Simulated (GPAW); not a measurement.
## Quasiparticle gap of NaHO (R3m) in GPAW

Wanted: ground state, empty states, screening and self-energy for NaHO (R3m).

Main program and level: GPAW 26.7.0; LDA and many-body steps on it, plane waves.

## 1. Starting point

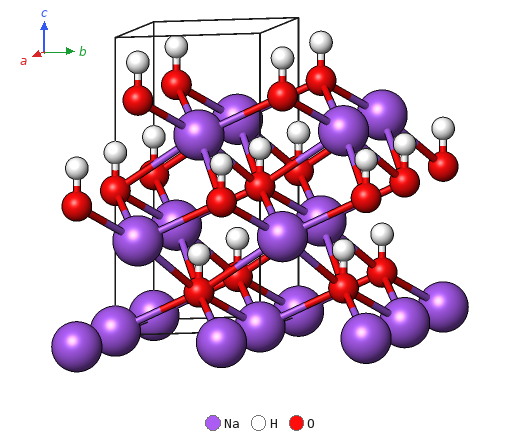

Start, viewed slightly off an axis; sodium purple, hydrogen white, oxygen red. 2×2×1 cells are drawn. This picture shows the conventional cell, with its axes. Bonds to atoms that aren't drawn are left out. Some periodic images of atoms are drawn too.

The cell and positions are those that the Materials Project relaxed with its own functionals (PBE, PBE+U or r2SCAN), kept fixed.

## 2. Ground state

This step: GPAW 26.7.0; DFT, LDA, plane waves, PAW.

The ground-state density comes first.

File run.py:

```python
import json
import numpy as np
from gpaw.mpi import world
from ase import Atoms
from gpaw import GPAW, PW, FermiDirac

atoms = Atoms(['Na', 'H', 'O'],
    cell=[[1.9056533842, 1.1002294943, 2.5405123348],
      [-1.9056533842, 1.1002294943, 2.5405123348],
      [0.0000000000, -2.2004589887, 2.5405123348]],
    scaled_positions=[[0.0140300000, 0.0140300000, 0.0140300000],
      [0.6133060000, 0.6133060000, 0.6133060000],
      [0.4858690000, 0.4858690000, 0.4858690000]],
    pbc=(True, True, True))
calc = GPAW(mode=PW(600),
    xc='LDA',
    kpts={'size': (8, 8, 8), 'gamma': True},
    occupations=FermiDirac(0.001),
    nbands=-7,
    convergence={'density': 1e-6, 'bands': -3},
    maxiter=100,
    txt='gs.txt')
atoms.calc = calc
res = {'energy': atoms.get_potential_energy()}
kpts = calc.get_ibz_k_points()
res['kpts'] = kpts
res['eigenvalues'] = [calc.get_eigenvalues(kpt=k) for k in range(len(kpts))]
res['n_electrons'] = calc.get_number_of_electrons()
calc.write('gs.gpw')

if world.rank == 0:
    with open('result.json', 'w') as f:
        json.dump(res, f, default=lambda x: x.tolist())
```

The run is started by

```bash
$ mpirun -n 4 gpaw python run.py
```

The log of the run:

```text
__  _  _
 | _ |_)|_||  |
 |__||  | ||/\| - 26.7.0

Input parameters:
  mode=PW(ecut=600.0),
  convergence={'density': 1e-06, 'bands': -3},
  kpts=MonkhorstPack(size=(8, 8, 8), gamma=True),
  maxiter=100,
  nbands=-7,
  occupations=Occupations(name='fermi-dirac', width=0.001, fixmagmom=False),
  xc=XC(name='LDA')
  [... matrices ...]
Diagonalizing LCAO Hamiltonian
Converting LCAO to pw mode

       H
       O

       Na

Atoms  # Å, Bohr magnetons
|   | symbol |        x |         y |        z |    initial magnetic moments |
| 0 |     Na | 0.000000 | -0.000000 | 0.106930 | ( 0.0000,  0.0000,  0.0000) |
| 1 |      H | 0.000000 | -0.000000 | 4.674334 | ( 0.0000,  0.0000,  0.0000) |
| 2 |      O | 0.000000 | -0.000000 | 3.703069 | ( 0.0000,  0.0000,  0.0000) |

Unit cell  # Å
| periodic |         x |         y |        z |  lengths |    angles |
|      yes |  1.905653 |  1.100229 | 2.540512 | 3.360985 | 69.081533 |
|      yes | -1.905653 |  1.100229 | 2.540512 | 3.360985 | 69.081533 |
|      yes |  0.000000 | -2.200459 | 2.540512 | 3.360985 | 69.081533 |

Number of symmetries: 6
Symmetry operations  # r_c * U_cc + t_c -> r_c
|   | kind |            matrix            |
| 0 |  E   |  1, 0, 0,  0, 1, 0,  0, 0, 1 |
| 1 |  σ   |  1, 0, 0,  0, 0, 1,  0, 1, 0 |
| 2 |  σ   |  0, 1, 0,  1, 0, 0,  0, 0, 1 |
| 3 |  C3  |  0, 1, 0,  0, 0, 1,  1, 0, 0 |
| 4 |  C3  |  0, 0, 1,  1, 0, 0,  0, 1, 0 |
| 5 |  σ   |  0, 0, 1,  0, 1, 0,  1, 0, 0 |

BZ-sampling:
  Number of BZ points: 512
  Number of IBZ points: 65

  Monkhorst-Pack size: [8, 8, 8]
  Monkhorst-Pack shift: [0.0625, 0.0625, 0.0625]

K-points  # in reciprocal-cell coordinates
|     |                                coordinates |     weight |
|   0 | (  0.00000000,   0.00000000,   0.00000000) | 0.00195312 |
|   1 | (  0.12500000,   0.00000000,  -0.12500000) | 0.01171875 |
|   2 | (  0.12500000,   0.00000000,   0.00000000) | 0.01171875 |
|   3 | (  0.12500000,   0.12500000,  -0.12500000) | 0.01171875 |
|   4 | (  0.12500000,   0.12500000,   0.00000000) | 0.01171875 |
|   5 | (  0.12500000,   0.12500000,   0.12500000) | 0.00390625 |
|   6 | (  0.25000000,  -0.12500000,  -0.12500000) | 0.01171875 |
|   7 | (  0.25000000,   0.00000000,  -0.25000000) | 0.01171875 |
|   8 | (  0.25000000,   0.00000000,  -0.12500000) | 0.02343750 |
|   9 | (  0.25000000,   0.00000000,   0.00000000) | 0.01171875 |
| ... |                                            |            |
|  64 | (  0.50000000,   0.50000000,   0.50000000) | 0.00195312 |

Plane wave coefficients: 1084
Cutoff: 600.0 eV

Spin-components: 1 (collinear spins)
Bands:           14
Projectors:      13
Spin-degeneracy: 2
Datatype:        complex128

  Storage: CPU
  Wave functions: 15_622_880 bytes (3_905_720 per core)
  Projectors: 27_898_000 bytes (6_974_500 per core)
  [... matrices ...]
Parallelization:
  kpt:    4
  domain: 1
  band:   1

Density:
  Valence electrons: 14.0
  Components: 1
  Grid points: [20 20 20]
  Charge: 0.0  # |e|

Potential:
  Grid points: [20 20 20]

species:
  Na:
    name:    Sodium
    Z:       11.0
    valence: 7
    core:    4
    charge:  0.0  # [|e|]
    compensation charges:
      type: gauss
      rc: 0.37  # [Å]
      lmax: 2
    cutoffs:
      filter: 2.17  # [Å]
      core: 2.59  # [Å]
    projectors
    | kind |    occ | energy [eV] | rcut [Å] |
    |   3s |  1.000 |      -2.819 |    1.201 |
    |   2p |  6.000 |     -28.826 |    1.217 |
    |   3p |  0.000 |      -0.774 |    1.217 |
    |    s |        |      24.392 |    1.201 |
    |    d |        |       0.000 |    1.238 |

    Using partial waves for Na as LCAO basis

  H:
    name:    Hydrogen
    Z:       1.0
    valence: 1
    core:    0
    charge:  0.0  # [|e|]
    compensation charges:
      type: gauss
      rc: 0.15  # [Å]
      lmax: 2
    cutoffs:
      filter: 0.85  # [Å]
      core: 0.53  # [Å]
    projectors
    | kind |    occ | energy [eV] | rcut [Å] |
    |   1s |  1.000 |      -6.353 |    0.476 |
    |    s |        |      20.858 |    0.476 |
    |    p |        |       0.000 |    0.476 |

    Using partial waves for H as LCAO basis

  O:
    name:    Oxygen
    Z:       8.0
    valence: 6
    core:    2
    charge:  0.0  # [|e|]
    compensation charges:
      type: gauss
      rc: 0.21  # [Å]
      lmax: 2
    cutoffs:
      filter: 1.17  # [Å]
      core: 0.83  # [Å]
    projectors
    | kind |    occ | energy [eV] | rcut [Å] |
    |   2s |  2.000 |     -23.752 |    0.688 |
    |   2p |  4.000 |      -9.195 |    0.598 |
    |    s |        |       3.459 |    0.688 |
    |    p |        |      18.016 |    0.598 |
    |    d |        |       0.000 |    0.619 |

    Using partial waves for O as LCAO basis

Reference energy: -6438.745571  # eV

eigensolver:
  PPCG
  Converge bands: -3
  niter=2

density mixing:
  MSR1-Mixer
  Pratt-step length: 0.05
  Maximum mixing coefficient: 0.75
  Old densities: 10
  SVD Regularization: 0.005
  Good broyden scale: 1.0
  Trust region scale: 1.0
  Backstep threshold: 4.0
  History deletion threshold: 6.0
  Fourier metric: weight=20.0, sigma=0.015

occupation numbers:
  Fermi-Dirac:
    width: 0.0010  # eV

poisson solver:
  ecut: 4800.0  # eV

xc functional:
  name: None

Initialization done in: 0.866 s

convergence criteria:
- Maximum integral of absolute [dens]ity change: 1e-06 electrons / valence electron
- Maximum [total energy] change in last 3 cyles: 0.0005 eV / valence electron
- Maximum integral of absolute [eigenst]ate change: 4e-08 eV^2 / valence electron
maximum number of iterations: 100

SCF iterations
|iter     |     time |      energy | eigst |  dens |
|iter:   1|  |  -16.081869 | +1.62 |       |
|iter:   2|  |  -15.711660 | -0.15 | -0.92 |
|iter:   3|  |  -14.713700 | -1.10 | -0.98 |
|iter:   4|  |  -14.692812 | -2.91 | -1.50 |
|iter:   5|  |  -14.686761 | -3.29 | -1.78 |
|iter:   6|  |  -14.686711c| -5.07 | -2.77 |
|iter:   7|  |  -14.686717c| -6.13 | -3.18 |
|iter:   8|  |  -14.686716c| -7.69c| -4.11 |
|iter:   9|  |  -14.686716c| -8.48c| -5.11 |
|iter:  10|  |  -14.686716c| -9.26c| -5.60 |
|iter:  11|  |  -14.686716c|-10.20c| -6.37c|

Converged in 11 steps
SCF loop duration: 2.520 s (0.229 s/step)
Energy contributions relative to reference atoms: (reference = -6438.745571)
  [... matrices ...]
Energy contributions:
  Kinetic:          12.936888
  Coulomb:         -13.345144
  Zero:              0.115243
  External:          0.000000
  Xc:              -14.393704
  Entropy:          -0.000000
  Spinorbit:         0.000000
  ----------------------------
  Free energy:     -14.686716
  Extrapolated:    -14.686716

dipole moment: (0.000000, 0.000000, -6.520071)  # |e|*Ang

Fermi level: -0.680
Eigenvalues  # (at kpt = [0.000, 0.000, 0.000])
| band index |      eig [eV] | occ [0-2] |
|          0 |       -21.770 |     2.000 |
|          1 |       -21.770 |     2.000 |
|          2 |       -21.750 |     2.000 |
|          3 |       -17.606 |     2.000 |
|          4 |        -4.009 |     2.000 |
|          5 |        -0.747 |     2.000 |
|          6 |        -0.747 |     2.000 |
|          7 |         2.334 |     0.000 |
|          8 |        12.067 |     0.000 |
|          9 |        12.067 |     0.000 |
|         10 |        12.446 |     0.000 |
|         11 |        16.162 |     0.000 |
|         12 |        17.265 |     0.000 |
|         13 |        17.265 |     0.000 |

Gap: 3.081 eV
Transition (v -> c):
  (s=0, k=0, n=6, [0.00, 0.00, 0.00]) -> (s=0, k=0, n=7, [0.00, 0.00, 0.00])
No difference between direct/indirect transitions
# Writing to gs.gpw (mode='')
  [... matrices ...]
```

Elapsed: 4.9 s, on 4 MPI ranks of Arm Neoverse V2, shared host; peak memory 0.62 GiB.

This step gave:

- total energy: -14.69 eV
- gap: 3.081 eV
- k of the valence top: 0, 0, 0
- k of the conduction bottom: 0, 0, 0
- least direct gap: 3.081 eV

The gap is direct, at Γ.

## 3. Bands along the symmetry lines

Levels along a band path, at the cheap level, show where the edges lie and whether the meshes to come will hold them.

File run.py:

```python
import json
import numpy as np
from gpaw.mpi import world
from gpaw import GPAW

path = [[0.000000, 0.000000, 0.000000],
    [0.062500, 0.062500, 0.062500],
    [0.125000, 0.125000, 0.125000],
    [0.187500, 0.187500, 0.187500],
    [0.250000, 0.250000, 0.250000],
    [0.312500, 0.312500, 0.312500],
    [0.375000, 0.375000, 0.375000],
    [0.437500, 0.437500, 0.437500],
    [0.500000, 0.500000, 0.500000],
    [0.526037, 0.473963, 0.500000],
    [0.552075, 0.447925, 0.500000],
    [0.578112, 0.421888, 0.500000],
    [0.604149, 0.395851, 0.500000],
    [0.630186, 0.369814, 0.500000],
    [0.656224, 0.343776, 0.500000],
    [0.682261, 0.317739, 0.500000],
    [0.708298, 0.291702, 0.500000],
    [0.500000, -0.291702, 0.291702],
    [0.500000, -0.255239, 0.255239],
    [0.500000, -0.218776, 0.218776],
    [0.500000, -0.182314, 0.182314],
    [0.500000, -0.145851, 0.145851],
    [0.500000, -0.109388, 0.109388],
    [0.500000, -0.072925, 0.072925],
    [0.500000, -0.036463, 0.036463],
    [0.500000, 0.000000, 0.000000],
    [0.437500, 0.000000, 0.000000],
    [0.375000, 0.000000, 0.000000],
    [0.312500, 0.000000, 0.000000],
    [0.250000, 0.000000, 0.000000],
    [0.187500, 0.000000, 0.000000],
    [0.125000, 0.000000, 0.000000],
    [0.062500, 0.000000, 0.000000],
    [0.000000, 0.000000, 0.000000],
    [0.049481, -0.049481, 0.000000],
    [0.098963, -0.098963, 0.000000],
    [0.148444, -0.148444, 0.000000],
    [0.197925, -0.197925, 0.000000],
    [0.247407, -0.247407, 0.000000],
    [0.296888, -0.296888, 0.000000],
    [0.346370, -0.346370, 0.000000],
    [0.395851, -0.395851, -0.000000],
    [0.604149, 0.000000, 0.395851],
    [0.591130, 0.000000, 0.408870],
    [0.578112, 0.000000, 0.421888],
    [0.565093, 0.000000, 0.434907],
    [0.552075, 0.000000, 0.447925],
    [0.539056, 0.000000, 0.460944],
    [0.526037, 0.000000, 0.473963],
    [0.513019, 0.000000, 0.486981],
    [0.500000, 0.000000, 0.500000],
    [0.437500, 0.000000, 0.437500],
    [0.375000, 0.000000, 0.375000],
    [0.312500, 0.000000, 0.312500],
    [0.250000, 0.000000, 0.250000],
    [0.187500, 0.000000, 0.187500],
    [0.125000, 0.000000, 0.125000],
    [0.062500, 0.000000, 0.062500],
    [0.000000, 0.000000, 0.000000]]
calc = GPAW('gs.gpw').fixed_density(kpts=path,
    symmetry='off',
    nbands=17,
    convergence={'bands': 13},
    txt='bands.txt')
res = {}
kpts = calc.get_ibz_k_points()
res['kpts'] = kpts
res['eigenvalues'] = [calc.get_eigenvalues(kpt=k) for k in range(len(kpts))]
res['n_electrons'] = calc.get_number_of_electrons()

if world.rank == 0:
    with open('result.json', 'w') as f:
        json.dump(res, f, default=lambda x: x.tolist())
```

The run is started by

```bash
$ mpirun -n 4 gpaw python run.py
```

The log of the run:

```text
Diagonalizing LCAO Hamiltonian
Converting LCAO to pw mode
convergence criteria:
- Maximum integral of absolute [eigenst]ate change: 4e-08 eV^2 / valence electron
maximum number of iterations: 100

SCF iterations
|iter     |     time |      energy | eigst |  dens |
|iter:   1|  |             | +2.38 |       |
|iter:   2|  |             | +0.44 |       |
|iter:   3|  |             | -1.89 |       |
|iter:   4|  |             | -3.85 |       |
|iter:   5|  |             | -5.80 |       |
|iter:   6|  |             | -7.30 |       |
|iter:   7|  |             | -8.27c|       |
SCF steps: 7
  __  _  _
 | _ |_)|_||  |
 |__||  | ||/\| - 26.7.0

Input parameters:
  mode=PW(ecut=600.0),
  convergence={'bands': 13},
  gpts=array([20, 20, 20]),
  kpts=KPoints(kpts=array([[ 0.      ,  0.      ,  0.      ],
         [ 0.0625  ,  0.0625  ,  0.0625  ],
         [ 0.125   ,  0.125   ,  0.125   ],
         [ 0.1875  ,  0.1875  ,  0.1875  ],
[...]
[ 0.526037,  0.473963,  0.5     ],
         [ 0.552075,  0.447925,  0.5     ],
         [ 0.578112,  0.421888,  0.5     ],
[...]
[ 0.5     , -0.291702,  0.291702],
         [ 0.5     , -0.255239,  0.255239],
         [ 0.5     , -0.218776,  0.218776],
[...]
[ 0.5     , -0.072925,  0.072925],
         [ 0.5     , -0.036463,  0.036463],
[...]
[ 0.296888, -0.296888,  0.      ],
[...]
[ 0.395851, -0.395851, -0.      ],
         [ 0.604149,  0.      ,  0.395851],
[...]
[ 0.578112,  0.      ,  0.421888],
         [ 0.565093,  0.      ,  0.434907],
         [ 0.552075,  0.      ,  0.447925],
         [ 0.539056,  0.      ,  0.460944],
         [ 0.526037,  0.      ,  0.473963],
         [ 0.513019,  0.      ,  0.486981],
[...]
[ 0.125   ,  0.      ,  0.125   ],
         [ 0.0625  ,  0.      ,  0.0625  ],
         [ 0.      ,  0.      ,  0.      ]])),
  maxiter=100,
  nbands=17,
  occupations=Occupations(name='fermi-dirac', width=0.001, fixmagmom=False),
  parallel={},
  symmetry=Symmetry(point_group=False, time_reversal=False),
  xc=XC(name='LDA')
  [... matrices ...]
timing:  # [seconds]
  Total: 0.028  # ━━━━━━━━━━━━━━━━━━━━━━━━━━━━━━━━━━━━━━━━━━━━━━━━━━━━━━━━━━━
```

It took 4 s on 4 MPI ranks; peak memory 0.59 GiB; 16 s of CPU time.

Numbers from this step:

- gap: 3.081 eV
- k of the valence top: 0, 0, 0
- k of the conduction bottom: 0, 0, 0
- least direct gap: 3.081 eV

The gap is 3.081 eV, as in the run before at this level.

The electronic bands at the labelled points (eV, zero at the top of the highest filled band; v1 is the highest filled band, c1 the lowest empty one):

| point | v4 | v3 | v2 | v1 | c1 | c2 | c3 | c4 |
| --- | --- | --- | --- | --- | --- | --- | --- | --- |
| Γ | -16.86 | -3.26 | 0.00 | 0.00 | 3.08 | 12.81 | 12.81 | 13.19 |
| T | -16.32 | -5.07 | -0.54 | -0.54 | 7.00 | 9.65 | 12.95 | 12.95 |
| H2 | -16.41 | -4.54 | -0.91 | -0.78 | 8.14 | 9.96 | 10.31 | 12.34 |
| jump to H0 | -16.41 | -4.54 | -0.91 | -0.78 | 8.14 | 9.96 | 10.31 | 12.34 |
| L | -16.51 | -4.06 | -1.34 | -0.11 | 6.19 | 8.94 | 13.60 | 14.64 |
| Γ | -16.86 | -3.26 | 0.00 | 0.00 | 3.08 | 12.81 | 12.81 | 13.19 |
| S0 | -16.47 | -4.32 | -1.04 | -0.61 | 7.76 | 9.44 | 10.00 | 13.68 |
| jump to S2 | -16.47 | -4.32 | -1.04 | -0.61 | 7.76 | 9.44 | 10.00 | 13.68 |
| F | -16.48 | -4.44 | -0.77 | -0.67 | 7.91 | 8.79 | 10.02 | 13.67 |
| Γ | -16.86 | -3.26 | 0.00 | 0.00 | 3.08 | 12.81 | 12.81 | 13.19 |

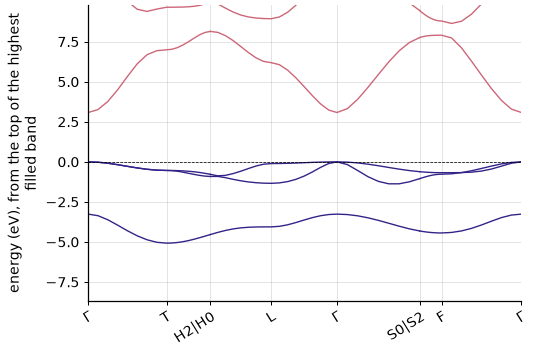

Electronic bands along the path; lines of filled and empty bands in two colours.

## 4. Empty states on the mesh, 4×4×4 mesh, 82 bands

The sums over transitions need many empty states on a uniform mesh; this step solves for them.

File run.py:

```python
import json
import numpy as np
from gpaw.mpi import world
from gpaw import GPAW

calc = GPAW('gs.gpw').fixed_density(kpts={'size': (4, 4, 4), 'gamma': True},
    parallel={'domain': 1, 'band': 1},
    txt='nscf.txt')
calc.diagonalize_full_hamiltonian(nbands=82)
calc.write('full.gpw', mode='all')
res = {}
kpts = calc.get_ibz_k_points()
res['kpts'] = kpts
res['eigenvalues'] = [calc.get_eigenvalues(kpt=k) for k in range(len(kpts))]
res['n_electrons'] = calc.get_number_of_electrons()

if world.rank == 0:
    with open('result.json', 'w') as f:
        json.dump(res, f, default=lambda x: x.tolist())
```

The run is started by

```bash
$ mpirun -n 4 gpaw python run.py
```

The log of the run:

```text
Diagonalizing LCAO Hamiltonian
Converting LCAO to pw mode
convergence criteria:
- Maximum integral of absolute [eigenst]ate change: 4e-08 eV^2 / valence electron
maximum number of iterations: 100

SCF iterations
|iter     |     time |      energy | eigst |  dens |
|iter:   1|  |             | +1.66 |       |
|iter:   2|  |             | +0.15 |       |
|iter:   3|  |             | -2.36 |       |
|iter:   4|  |             | -4.29 |       |
|iter:   5|  |             | -6.14 |       |
|iter:   6|  |             | -7.53c|       |
SCF steps: 6
  __  _  _
 | _ |_)|_||  |
 |__||  | ||/\| - 26.7.0

Input parameters:
  mode=PW(ecut=600.0),
  convergence={'density': 1e-06, 'bands': -3},
  gpts=array([20, 20, 20]),
  kpts=MonkhorstPack(size=(4, 4, 4), gamma=True),
  maxiter=100,
  nbands=14,
  occupations=Occupations(name='fermi-dirac', width=0.001, fixmagmom=False),
  parallel={'domain': 1, 'band': 1},
  xc=XC(name='LDA')
Matrix size: 1073x1073
# Writing to full.gpw (mode='all')
  [... matrices ...]

timing:  # [seconds]
  Total: 4.152  # ━━━━━━━━━━━━━━━━━━━━━━━━━━━━━━━━━━━━━━━━━━━━━━━━━━━━━━━━━━━
```

The job ended after 6.7 s (4 MPI ranks; peak memory 1 GiB).

Numbers from this step:

* gap: 3.081 eV
* k of the valence top: 0, 0, 0
* k of the conduction bottom: 0, 0, 0
* least direct gap: 3.081 eV
* k points computed: 13
* lowest point of the top converged band, above the valence top: 92.3587 eV

On this mesh the gap is 3.081 eV.

[end of part 1 of 2]

[Paths, hosts, dates, memory and timing lines, banners, echoed tables and standing remarks are left out of the program output.]

[Logs are printed without paths, hosts, clocks, repeated set-up lines and the standing remarks that a program may print on its own settings, such as how far it seeks lower states.]

[Runs of the session that timed out or met a known fault of the program may be left out.]

[Hosts, paths, dates, database ids (printed as entryN), source tags and the programs' standing remarks are cut or masked in the printed files.]
